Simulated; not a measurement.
# F interstitial in AlP: how the atoms around it move

An F interstitial in AlP, a crystal with space group F4̄3m: neutral, in a supercell of 55 atoms whose total spin moment was set to 1 μB. The atoms were relaxed with r²SCAN.

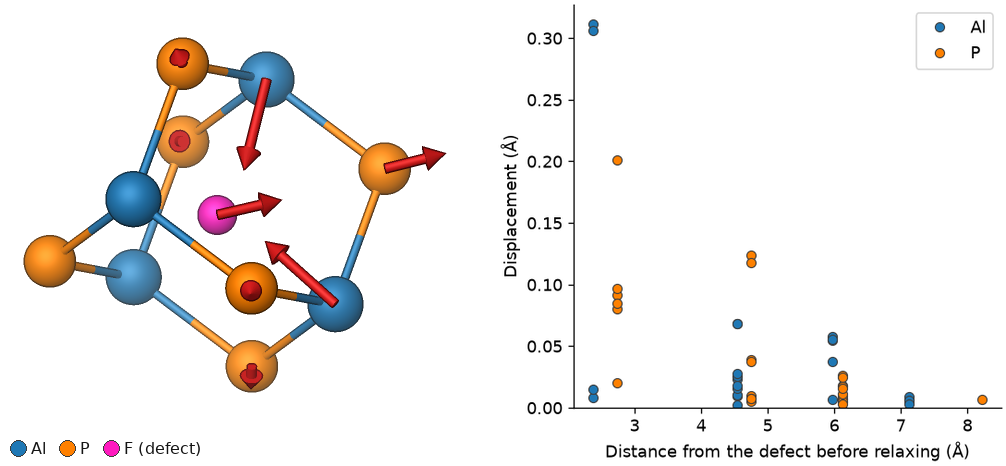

Left: the surroundings of the defect before relaxing, with arrows 5 times as long as the displacements. Right: how far each other atom moves.

The nearest neighbours of the F atom are four Al. Some of them move toward it and others away: Al from 2.37 Å to 1.95–2.51 Å. F itself leaves the site's centre by 0.21 Å. The largest displacement of another atom is 0.31 Å; beyond 5.8 Å, half the shortest distance between a defect and its periodic image, no atom moves by more than 0.06 Å.

Cost of the run (relaxation of atoms, r2SCAN, spin-polarised, Al27P27F, 55 atoms, k-mesh 2×2×2, cutoff 500 eV): 26 min of wall time on 4 threads of Arm Neoverse V1, shared host.
